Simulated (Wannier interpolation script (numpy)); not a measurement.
# The intrinsic spin Hall effect of Au

Gold (Au) in the cubic space group Fm3̄m; a = 4.070 Å. The run is a PBE calculation with spin–orbit coupling in Quantum ESPRESSO; Wannier functions (6 × 6 × 6 k-points) carry it to the 132 × 132 × 132 points of the sum, with Fermi occupations at 300 K. σ^z_xy is the flow along x of spin along z, driven by a field along y. Values are in (ħ/e) S/cm and double in the other common unit, ħ/2e. In this cubic crystal one number holds for every such set of perpendicular axes, up to the sign.

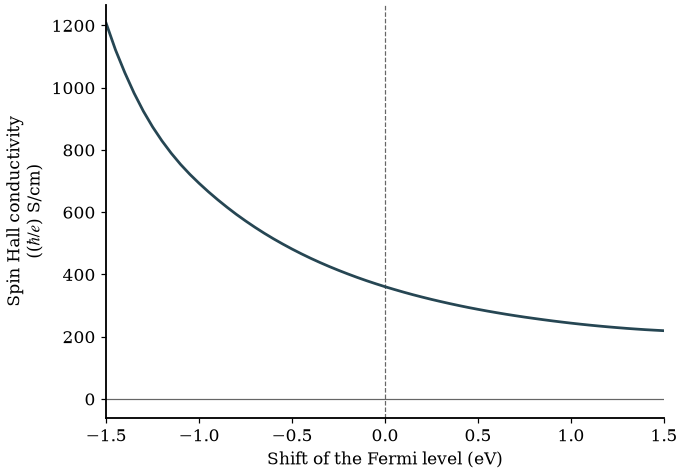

At the Fermi level the spin Hall conductivity is 361 (ħ/e) S/cm. Moving the Fermi level by 0.1 eV either way leaves it at 343 to 380 (ħ/e) S/cm. It keeps its sign over the range shown. The curve lies farthest from zero at −1.50 eV, the edge of the range, with 1210 (ħ/e) S/cm. Other potentials or Wannier functions can move such values by a tenth or more. Across the transition series the intrinsic value tends to be negative up to about half filling of the d shell and positive beyond. Au, with 11 valence electrons, follows that rule. Shifting the Fermi level leaves the bands as they are, which real doping does only roughly. Impurity scattering (skew scattering, side jump) isn't included.

Wall times in the study that this comes from, which may hold more runs than are used here (PBE, spin-orbit, Au, 1 atom, cutoff 884.4 eV), on shared hosts:

| program | run | k-mesh | hardware | wall time |
| --- | --- | --- | --- | --- |
| Quantum ESPRESSO's pw.x | SCF | 9×9×9 | 4 MPI ranks of AMD EPYC 9R45 (Zen 5) | 3.8 s |
| Quantum ESPRESSO's pw.x | states at fixed density | 6×6×6 | 4 MPI ranks of AMD EPYC 9R45 (Zen 5) | 21 s |
| Wannier interpolation script | sums over meshes up to 132×132×132 | 6×6×6 | 4 threads of AMD EPYC 9R45 (Zen 5) | 14 s |

Each time is that of one step. Some steps read the files of earlier runs, which need not all be listed here.
